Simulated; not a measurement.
**SnH₂S₂: molecular dynamics (part 1 of 2)**

SnH₂S₂, computed with RKS r2SCAN-rvv10/def2-SVP.

The geometry comes from this level: PBE0-D4/def2-TZVP. Figures and captions count atoms from 1; the log counts them from 0 in places.

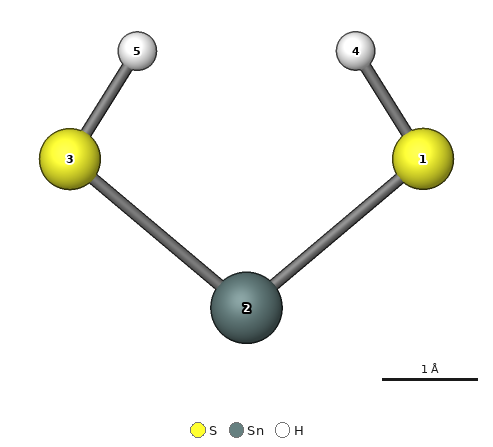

**Figure 1.** The structure as given in the input (ball-and-stick view, seen on its broad side; atoms are numbered from 1 in the order of the input). Sticks mark near contacts. Bond lengths as drawn: H–S 1.34 Å and S–Sn 2.44 Å.

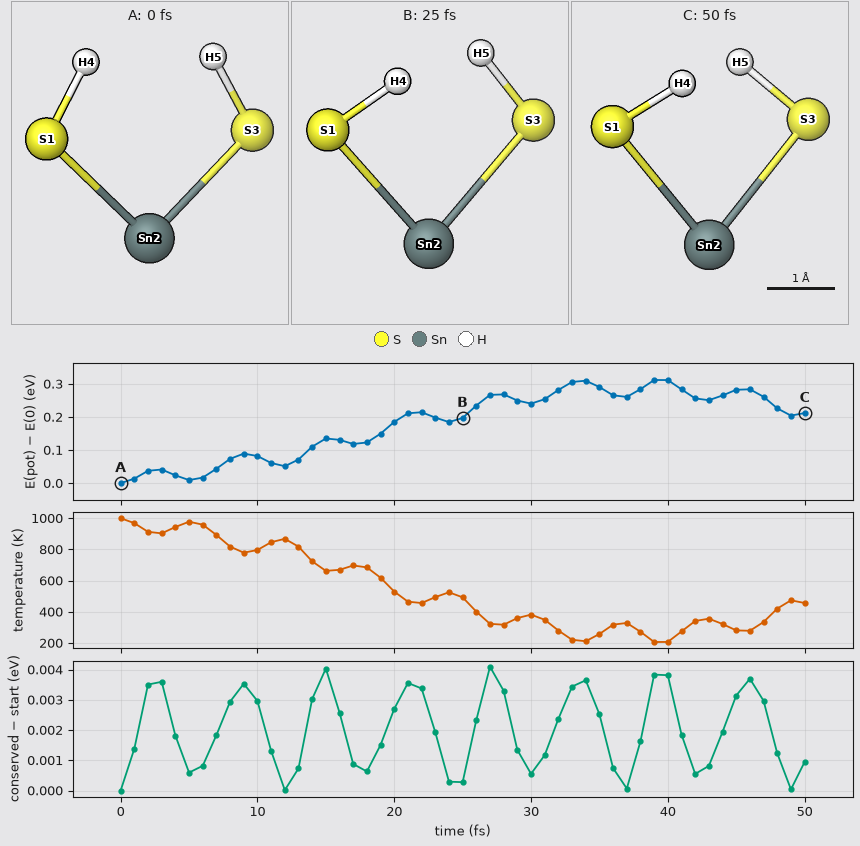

**Figure 2.** Frames of the molecular dynamics (ball-and-stick, seen at an oblique angle) above the curves, on which the letters mark them. The trajectory kept here has 51 frames over 50 fs. The temperature starts at 1000 K, ranges from 206 to 1000 K and averages 325 K over the second half. The potential energy ends 0.212 eV above its first value. The conserved quantity stays within 0.0041 eV. After an unweighted best fit of the last frame on the first, the root-mean-square displacement is 0.43 Å.

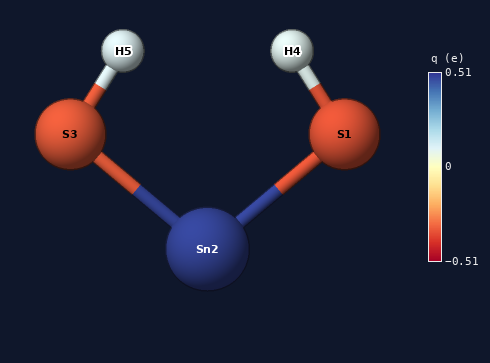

**Figure 3.** Mulliken charges, as the colour of each atom (ball-and-stick view, seen on its broad side; atoms are numbered from 1 in the order of the input). By element: S −0.34 to −0.33, Sn +0.48 and H +0.09 to +0.10 e.

The input that produced these results follows, with the program's output.

**Input file**
```yaml
crystal:
  periodic: [false, false, false]
  atoms:
    - {symbol: S, position_ang: [-1.794160, -0.100301, -0.509668]}
    - {symbol: Sn, position_ang: [-0.205756, 1.679346, -0.003157]}
    - {symbol: S, position_ang: [1.778288, 0.351506, 0.494014]}
    - {symbol: H, position_ang: [-0.967938, -1.141551, -0.322531]}
    - {symbol: H, position_ang: [1.239364, -0.862499, 0.300041]}
basis:
  gaussian: {orbitals: def2-SVP}
hamiltonian: {xc: {name: r2SCAN}, dispersion: rvv10}
md: {timestep: 1 fs, n_steps: 50, ensemble: nve, temperature: 1000, initial_velocities: maxwell_boltzmann, seed: 870}
```

Launched with:
```bash
dft run in.yaml --threads 4 --pin off --events-out ev --progress --plain --max-ram 10444MiB
```

**Output**
```
Functional definition: r2SCAN+rVV10
  name "r2SCAN+rVV10"
  cite "Furness, Kaplan, Ning, Perdew & Sun, J. Phys. Chem. Lett. 11, 8208 (2020) doi:10.1021/acs.jpclett.0c02405"
  cite "Furness, Kaplan, Ning, Perdew & Sun, J. Phys. Chem. Lett. 11, 9248 (2020) doi:10.1021/acs.jpclett.0c03077"
  cite "Vydrov & Van Voorhis, J. Chem. Phys. 133, 244103 (2010) doi:10.1063/1.3521275"
  cite "Sabatini, Gorni & de Gironcoli, Phys. Rev. B 87, 041108(R) (2013) doi:10.1103/PhysRevB.87.041108"
  cite "Ning et al., Phys. Rev. B 106, 075422 (2022) doi:10.1103/PhysRevB.106.075422"
  parent "r2scan"
  parameter k0 = 0.174
  parameter k1 = 0.065
  parameter a1 = 4.9479
  exchange = r2scan_x(k0 = k0, k1 = k1, a1 = a1)
  correlation = r2scan_c + rvv10(11.95, 0.0093)
817 factors; their error is unknown
mean field evaluation 1: about -27527.0074 eV, gradient 2.0e1 eV
mean field evaluation 2: about -27521.8640 eV, gradient 4.2e1 eV
mean field evaluation 4: about -27528.3450 eV, gradient 1.4e0 eV
mean field evaluation 8: about -27528.3047 eV, gradient 1.5e-2 eV
mean field -27528.30466673 eV, -1011.6465371471 hartree, gradient 3.3e-5 eV, S^2 0.000000; 0 other end points of the search recorded, 0 dependent functions left out
the calculation of the forces begins
reference -27528.30467481 eV, -1011.6465374441 hartree; 28, 28 occupied and 44, 44 virtual orbitals, 817 factors
md step     0: t =     0.00 fs  T =  1000.0 K  F+E_penalty+E_count = -27528.30466673 eV  E_kin = 0.387780 eV  conserved = -27527.91688673 eV  (26 SCF iters)
these checks for a lower state are left out or cut short: starts, cluster_reference, orbital_swaps, neighbouring_geometries, increment
817 factors; their error is unknown
mean field evaluation 16: about -27528.3365 eV, gradient 1.1e-2 eV
mean field -27528.29105100 eV, -1011.6460367785 hartree, gradient 7.6e-5 eV, S^2 0.000000; 0 other end points of the search recorded, 0 dependent functions left out
the calculation of the forces begins
reference -27528.29105907 eV, -1011.6460370750 hartree; 28, 28 occupied and 44, 44 virtual orbitals, 817 factors
md step     1: t =     1.00 fs  T =   968.5 K  F+E_penalty+E_count = -27528.29105100 eV  E_kin = 0.375547 eV  conserved = -27527.91550398 eV  (26 SCF iters)
[... from here on the SCF iterations and repeated set-up lines of each step are left out, up to the last step ...]
md step     2: t =     2.00 fs  T =   912.8 K  F+E_penalty+E_count = -27528.26733989 eV  E_kin = 0.353958 eV  conserved = -27527.91338196 eV  (27 SCF iters)
md step     3: t =     3.00 fs  T =   902.8 K  F+E_penalty+E_count = -27528.26339718 eV  E_kin = 0.350106 eV  conserved = -27527.91329076 eV  (26 SCF iters)
md step     4: t =     4.00 fs  T =   943.8 K  F+E_penalty+E_count = -27528.28104288 eV  E_kin = 0.365973 eV  conserved = -27527.91506949 eV  (27 SCF iters)
md step     5: t =     5.00 fs  T =   977.5 K  F+E_penalty+E_count = -27528.29536680 eV  E_kin = 0.379073 eV  conserved = -27527.91629346 eV  (28 SCF iters)
md step     6: t =     6.00 fs  T =   958.7 K  F+E_penalty+E_count = -27528.28784105 eV  E_kin = 0.371772 eV  conserved = -27527.91606935 eV  (28 SCF iters)
md step     7: t =     7.00 fs  T =   892.5 K  F+E_penalty+E_count = -27528.26116411 eV  E_kin = 0.346109 eV  conserved = -27527.91505523 eV  (26 SCF iters)
md step     8: t =     8.00 fs  T =   818.0 K  F+E_penalty+E_count = -27528.23116551 eV  E_kin = 0.317218 eV  conserved = -27527.91394742 eV  (27 SCF iters)
md step     9: t =     9.00 fs  T =   778.9 K  F+E_penalty+E_count = -27528.21540882 eV  E_kin = 0.302054 eV  conserved = -27527.91335501 eV  (27 SCF iters)
md step    10: t =    10.00 fs  T =   796.3 K  F+E_penalty+E_count = -27528.22270532 eV  E_kin = 0.308779 eV  conserved = -27527.91392612 eV  (27 SCF iters)
md step    11: t =    11.00 fs  T =   846.1 K  F+E_penalty+E_count = -27528.24369275 eV  E_kin = 0.328118 eV  conserved = -27527.91557476 eV  (27 SCF iters)
md step    12: t =    12.00 fs  T =   867.9 K  F+E_penalty+E_count = -27528.25344540 eV  E_kin = 0.336571 eV  conserved = -27527.91687416 eV  (27 SCF iters)
md step    13: t =    13.00 fs  T =   817.9 K  F+E_penalty+E_count = -27528.23330818 eV  E_kin = 0.317152 eV  conserved = -27527.91615590 eV  (27 SCF iters)
md step    14: t =    14.00 fs  T =   723.5 K  F+E_penalty+E_count = -27528.19442603 eV  E_kin = 0.280566 eV  conserved = -27527.91385960 eV  (27 SCF iters)
md step    15: t =    15.00 fs  T =   662.4 K  F+E_penalty+E_count = -27528.16973075 eV  E_kin = 0.256877 eV  conserved = -27527.91285331 eV  (27 SCF iters)
md step    16: t =    16.00 fs  T =   669.1 K  F+E_penalty+E_count = -27528.17376902 eV  E_kin = 0.259459 eV  conserved = -27527.91430972 eV  (28 SCF iters)
md step    17: t =    17.00 fs  T =   697.0 K  F+E_penalty+E_count = -27528.18628461 eV  E_kin = 0.270275 eV  conserved = -27527.91600940 eV  (28 SCF iters)
md step    18: t =    18.00 fs  T =   684.7 K  F+E_penalty+E_count = -27528.18177852 eV  E_kin = 0.265521 eV  conserved = -27527.91625725 eV  (28 SCF iters)
md step    19: t =    19.00 fs  T =   618.5 K  F+E_penalty+E_count = -27528.15521233 eV  E_kin = 0.239832 eV  conserved = -27527.91537987 eV  (29 SCF iters)
md step    20: t =    20.00 fs  T =   529.6 K  F+E_penalty+E_count = -27528.11957113 eV  E_kin = 0.205386 eV  conserved = -27527.91418555 eV  (28 SCF iters)
md step    21: t =    21.00 fs  T =   464.9 K  F+E_penalty+E_count = -27528.09359008 eV  E_kin = 0.180262 eV  conserved = -27527.91332853 eV  (27 SCF iters)
md step    22: t =    22.00 fs  T =   456.1 K  F+E_penalty+E_count = -27528.09036947 eV  E_kin = 0.176857 eV  conserved = -27527.91351226 eV  (27 SCF iters)
md step    23: t =    23.00 fs  T =   494.1 K  F+E_penalty+E_count = -27528.10654740 eV  E_kin = 0.191589 eV  conserved = -27527.91495834 eV  (28 SCF iters)
md step    24: t =    24.00 fs  T =   525.0 K  F+E_penalty+E_count = -27528.12017238 eV  E_kin = 0.203578 eV  conserved = -27527.91659484 eV  (28 SCF iters)
md step    25: t =    25.00 fs  T =   492.6 K  F+E_penalty+E_count = -27528.10764059 eV  E_kin = 0.191031 eV  conserved = -27527.91660978 eV  (28 SCF iters)
md step    26: t =    26.00 fs  T =   401.1 K  F+E_penalty+E_count = -27528.07007358 eV  E_kin = 0.155520 eV  conserved = -27527.91455400 eV  (28 SCF iters)
md step    27: t =    27.00 fs  T =   322.7 K  F+E_penalty+E_count = -27528.03791433 eV  E_kin = 0.125121 eV  conserved = -27527.91279290 eV  (28 SCF iters)
md step    28: t =    28.00 fs  T =   317.1 K  F+E_penalty+E_count = -27528.03653772 eV  E_kin = 0.122947 eV  conserved = -27527.91359034 eV  (27 SCF iters)
md step    29: t =    29.00 fs  T =   359.7 K  F+E_penalty+E_count = -27528.05501942 eV  E_kin = 0.139474 eV  conserved = -27527.91554518 eV  (28 SCF iters)
md step    30: t =    30.00 fs  T =   381.7 K  F+E_penalty+E_count = -27528.06434911 eV  E_kin = 0.148016 eV  conserved = -27527.91633353 eV  (28 SCF iters)
md step    31: t =    31.00 fs  T =   348.8 K  F+E_penalty+E_count = -27528.05096600 eV  E_kin = 0.135249 eV  conserved = -27527.91571719 eV  (29 SCF iters)
md step    32: t =    32.00 fs  T =   279.8 K  F+E_penalty+E_count = -27528.02300668 eV  E_kin = 0.108492 eV  conserved = -27527.91451500 eV  (28 SCF iters)
md step    33: t =    33.00 fs  T =   220.4 K  F+E_penalty+E_count = -27527.99890672 eV  E_kin = 0.085459 eV  conserved = -27527.91344772 eV  (28 SCF iters)
md step    34: t =    34.00 fs  T =   211.1 K  F+E_penalty+E_count = -27527.99509863 eV  E_kin = 0.081857 eV  conserved = -27527.91324146 eV  (28 SCF iters)
md step    35: t =    35.00 fs  T =   257.7 K  F+E_penalty+E_count = -27528.01427797 eV  E_kin = 0.099913 eV  conserved = -27527.91436498 eV  (28 SCF iters)
md step    36: t =    36.00 fs  T =   317.5 K  F+E_penalty+E_count = -27528.03924828 eV  E_kin = 0.123102 eV  conserved = -27527.91614675 eV  (28 SCF iters)
md step    37: t =    37.00 fs  T =   328.3 K  F+E_penalty+E_count = -27528.04413931 eV  E_kin = 0.127318 eV  conserved = -27527.91682108 eV  (28 SCF iters)
md step    38: t =    38.00 fs  T =   271.9 K  F+E_penalty+E_count = -27528.02069268 eV  E_kin = 0.105432 eV  conserved = -27527.91526078 eV  (28 SCF iters)
md step    39: t =    39.00 fs  T =   206.2 K  F+E_penalty+E_count = -27527.99300920 eV  E_kin = 0.079956 eV  conserved = -27527.91305292 eV  (28 SCF iters)
md step    40: t =    40.00 fs  T =   206.6 K  F+E_penalty+E_count = -27527.99317009 eV  E_kin = 0.080097 eV  conserved = -27527.91307330 eV  (29 SCF iters)
md step    41: t =    41.00 fs  T =   273.9 K  F+E_penalty+E_count = -27528.02126457 eV  E_kin = 0.106231 eV  conserved = -27527.91503389 eV  (28 SCF iters)
md step    42: t =    42.00 fs  T =   341.1 K  F+E_penalty+E_count = -27528.04860223 eV  E_kin = 0.132265 eV  conserved = -27527.91633732 eV  (28 SCF iters)
md step    43: t =    43.00 fs  T =   355.7 K  F+E_penalty+E_count = -27528.05400243 eV  E_kin = 0.137929 eV  conserved = -27527.91607340 eV  (28 SCF iters)
md step    44: t =    44.00 fs  T =   321.6 K  F+E_penalty+E_count = -27528.03967462 eV  E_kin = 0.124729 eV  conserved = -27527.91494575 eV  (28 SCF iters)
md step    45: t =    45.00 fs  T =   280.5 K  F+E_penalty+E_count = -27528.02250690 eV  E_kin = 0.108762 eV  conserved = -27527.91374451 eV  (28 SCF iters)
md step    46: t =    46.00 fs  T =   278.3 K  F+E_penalty+E_count = -27528.02110376 eV  E_kin = 0.107913 eV  conserved = -27527.91319117 eV  (28 SCF iters)
md step    47: t =    47.00 fs  T =   334.5 K  F+E_penalty+E_count = -27528.04362191 eV  E_kin = 0.129702 eV  conserved = -27527.91392002 eV  (28 SCF iters)
md step    48: t =    48.00 fs  T =   420.3 K  F+E_penalty+E_count = -27528.07864776 eV  E_kin = 0.162990 eV  conserved = -27527.91565732 eV  (27 SCF iters)
md step    49: t =    49.00 fs  T =   473.6 K  F+E_penalty+E_count = -27528.10051087 eV  E_kin = 0.183661 eV  conserved = -27527.91684945 eV  (28 SCF iters)
these checks for a lower state are left out or cut short: starts, cluster_reference, orbital_swaps, neighbouring_geometries, increment
817 factors; their error is unknown
mean field -27528.09287504 eV, -1011.6387539461 hartree, gradient 7.1e-5 eV, S^2 0.000000; 0 other end points of the search recorded, 0 dependent functions left out
the calculation of the forces begins
reference -27528.09288321 eV, -1011.6387542466 hartree; 28, 28 occupied and 44, 44 virtual orbitals, 817 factors
817 factors; their error is unknown
mean field -27528.09287504 eV, -1011.6387539461 hartree, gradient 7.1e-5 eV, S^2 0.000000; 1 other end points of the search recorded, 0 dependent functions left out
the calculation of the forces begins
reference -27528.09288321 eV, -1011.6387542466 hartree; 28, 28 occupied and 44, 44 virtual orbitals, 817 factors
md step    50: t =    50.00 fs  T =   456.3 K  F+E_penalty+E_count = -27528.09287504 eV  E_kin = 0.176933 eV  conserved = -27527.91594185 eV  (28 SCF iters)
Total energy: -27528.09288321 eV, -1011.6387542466 hartree
Atom 0 at    -1.679552    -0.270097    -0.458576 Å, force    -0.767126     0.995152     0.465588 eV/Å
Atom 1 at    -0.219575     1.772404    -0.006947 Å, force     0.357739    -1.171671     0.092657 eV/Å
Atom 2 at     1.721043     0.166143     0.472077 Å, force    -0.543554     0.552354    -0.086915 eV/Å
Atom 3 at    -0.739000    -0.843292    -1.181685 Å, force     0.786470    -0.463655    -0.393939 eV/Å
Atom 4 at     0.813463    -0.823928     0.678292 Å, force     0.166470     0.087821    -0.077392 eV/Å
Dipole moment:    -0.046263     0.374219    -0.072160 e Å
```

**Trajectory as extended XYZ (Å, eV, eV/Å), 51 frames, from step=0 to step=50**
```
5
Properties=species:S:1:pos:R:3:forces:R:3 step=0 time_fs=0.0 energy=-27528.30467 temperature=1000.0
S    -1.7942   -0.1003   -0.5097   -0.3385  -0.0650  -0.0958
Sn   -0.2058    1.6793   -0.0032   -0.0620   0.4876   0.0015
S     1.7783    0.3515    0.4940    0.3441   0.0214   0.0957
H    -0.9679   -1.1416   -0.3225    0.1341  -0.2087   0.0290
H     1.2394   -0.8625    0.3000   -0.0776  -0.2353  -0.0303
5
Properties=species:S:1:pos:R:3:forces:R:3 step=1 time_fs=1.0 energy=-27528.29105 temperature=968.5
S    -1.7930   -0.1063   -0.5080   -0.8038   0.5863  -0.1768
Sn   -0.2067    1.6826   -0.0035   -0.0287   0.4035   0.0175
S     1.7808    0.3449    0.4951    0.0821  -0.3352   0.0004
H    -0.9573   -1.1114   -0.3621    0.6343  -0.8213   0.1167
H     1.2222   -0.8786    0.2971    0.1162   0.1668   0.0422
5
Properties=species:S:1:pos:R:3:forces:R:3 step=2 time_fs=2.0 energy=-27528.26734 temperature=912.8
S    -1.7921   -0.1122   -0.5064   -1.0994   0.9881  -0.1859
Sn   -0.2076    1.6859   -0.0039    0.0043   0.3184   0.0339
S     1.7833    0.3383    0.4962   -0.1499  -0.6125  -0.0830
H    -0.9407   -1.0891   -0.4006    0.9634  -1.1857   0.1315
H     1.2061   -0.8930    0.2947    0.2815   0.4917   0.1036
5
Properties=species:S:1:pos:R:3:forces:R:3 step=3 time_fs=3.0 energy=-27528.26340 temperature=902.8
S    -1.7915   -0.1177   -0.5049   -1.0372   0.9626  -0.1368
Sn   -0.2085    1.6893   -0.0043    0.0380   0.2325   0.0507
S     1.7858    0.3314    0.4973   -0.3192  -0.7520  -0.1437
H    -0.9148   -1.0781   -0.4378    0.9317  -1.1252   0.0862
H     1.1927   -0.9028    0.2932    0.3867   0.6821   0.1436
5
Properties=species:S:1:pos:R:3:forces:R:3 step=4 time_fs=4.0 energy=-27528.28104 temperature=943.8
S    -1.7913   -0.1230   -0.5034   -0.6143   0.5609  -0.0806
Sn   -0.2095    1.6927   -0.0047    0.0722   0.1460   0.0676
S     1.7882    0.3243    0.4984   -0.4096  -0.7319  -0.1768
H    -0.8800   -1.0780   -0.4741    0.5363  -0.6907   0.0323
H     1.1831   -0.9060    0.2930    0.4154   0.7157   0.1576
5
Properties=species:S:1:pos:R:3:forces:R:3 step=5 time_fs=5.0 energy=-27528.29537 temperature=977.5
S    -1.7912   -0.1281   -0.5019   -0.0138   0.0129  -0.0603
Sn   -0.2104    1.6960   -0.0051    0.1064   0.0588   0.0840
S     1.7904    0.3170    0.4993   -0.4153  -0.5513  -0.1810
H    -0.8400   -1.0844   -0.5102   -0.0387  -0.1111   0.0131
H     1.1774   -0.9024    0.2944    0.3614   0.5907   0.1442
5
Properties=species:S:1:pos:R:3:forces:R:3 step=6 time_fs=6.0 energy=-27528.28784 temperature=958.7
S    -1.7911   -0.1332   -0.5004    0.5588  -0.4673  -0.0824
Sn   -0.2113    1.6994   -0.0054    0.1398  -0.0286   0.0996
S     1.7926    0.3095    0.5003   -0.3399  -0.2257  -0.1586
H    -0.8005   -1.0919   -0.5461   -0.5859   0.4006   0.0362
H     1.1752   -0.8931    0.2972    0.2271   0.3209   0.1053
5
Properties=species:S:1:pos:R:3:forces:R:3 step=7 time_fs=7.0 energy=-27528.26116 temperature=892.5
S    -1.7909   -0.1384   -0.4990    0.9854  -0.7778  -0.1300
Sn   -0.2122    1.7028   -0.0058    0.1718  -0.1156   0.1141
S     1.7946    0.3020    0.5012   -0.2016   0.2029  -0.1170
H    -0.7665   -1.0955   -0.5817   -0.9863   0.7438   0.0852
H     1.1751   -0.8808    0.3009    0.0307  -0.0534   0.0476
5
Properties=species:S:1:pos:R:3:forces:R:3 step=8 time_fs=8.0 energy=-27528.23117 temperature=818.0
S    -1.7904   -0.1439   -0.4976    1.2267  -0.9009  -0.1816
Sn   -0.2131    1.7061   -0.0061    0.2019  -0.2014   0.1275
S     1.7966    0.2945    0.5020   -0.0424   0.6515  -0.0707
H    -0.7420   -1.0921   -0.6165   -1.2003   0.9014   0.1394
H     1.1753   -0.8689    0.3052   -0.1858  -0.4506  -0.0147
5
Properties=species:S:1:pos:R:3:forces:R:3 step=9 time_fs=9.0 energy=-27528.21541 temperature=778.9
S    -1.7895   -0.1496   -0.4963    1.2752  -0.8470  -0.2183
Sn   -0.2140    1.7095   -0.0065    0.2295  -0.2855   0.1397
S     1.7985    0.2872    0.5028    0.0723   0.9988  -0.0408
H    -0.7290   -1.0800   -0.6499   -1.2204   0.8842   0.1800
H     1.1738   -0.8614    0.3093   -0.3565  -0.7506  -0.0606
5
Properties=species:S:1:pos:R:3:forces:R:3 step=10 time_fs=10.0 energy=-27528.22271 temperature=796.3
S    -1.7882   -0.1556   -0.4950    1.1239  -0.6250  -0.2215
Sn   -0.2148    1.7128   -0.0068    0.2546  -0.3675   0.1507
S     1.8005    0.2802    0.5037    0.0767   1.1316  -0.0465
H    -0.7276   -1.0594   -0.6816   -1.0401   0.7010   0.1885
H     1.1688   -0.8611    0.3128   -0.4150  -0.8401  -0.0712
5
Properties=species:S:1:pos:R:3:forces:R:3 step=11 time_fs=11.0 energy=-27528.24369 temperature=846.1
S    -1.7866   -0.1618   -0.4938    0.7648  -0.2418  -0.1722
Sn   -0.2156    1.7161   -0.0071    0.2772  -0.4476   0.1608
S     1.8025    0.2736    0.5045   -0.0550   1.0139  -0.0930
H    -0.7362   -1.0322   -0.7116   -0.6522   0.3579   0.1452
H     1.1599   -0.8688    0.3156   -0.3349  -0.6825  -0.0408
```

The run behind this (5 atoms in its input) took 51 s of wall time on 4 threads of Intel Xeon 6975P-C. The host was shared, so the time is rough. The program was a development build.
